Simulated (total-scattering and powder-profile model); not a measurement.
# Preferred orientation in the powder pattern of ScZn₁₂

ScZn₁₂ (space group I4/mmm, No. 139); a = 8.814 Å and c = 5.140 Å. The lines were simulated for Cu Kα₁ and Kα₂ radiation, once for crystallites that point in all directions alike and once for a sample with a preferred orientation. Lines that stand closer than their width are drawn as one, and each pattern is scaled to its own strongest.

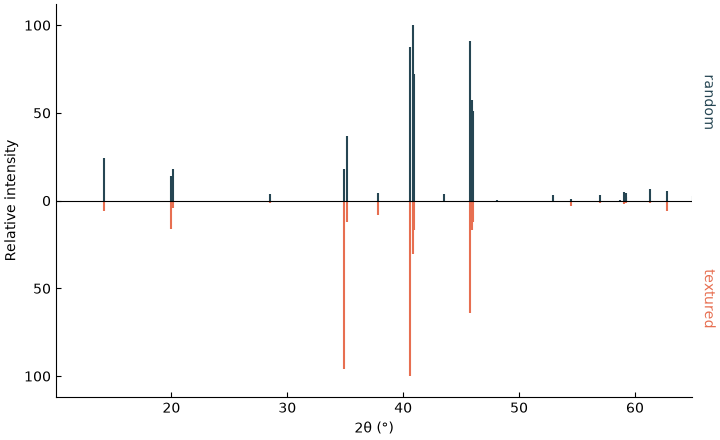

(002) at 34.9° changes most, from 18 % to 96 % of the strongest peak. The texture follows the March–Dollase function with parameter 0.5, under 1: crystallites lie mostly with (001) planes parallel to the sample's surface, as plates do, and reflections of planes near to them gain.
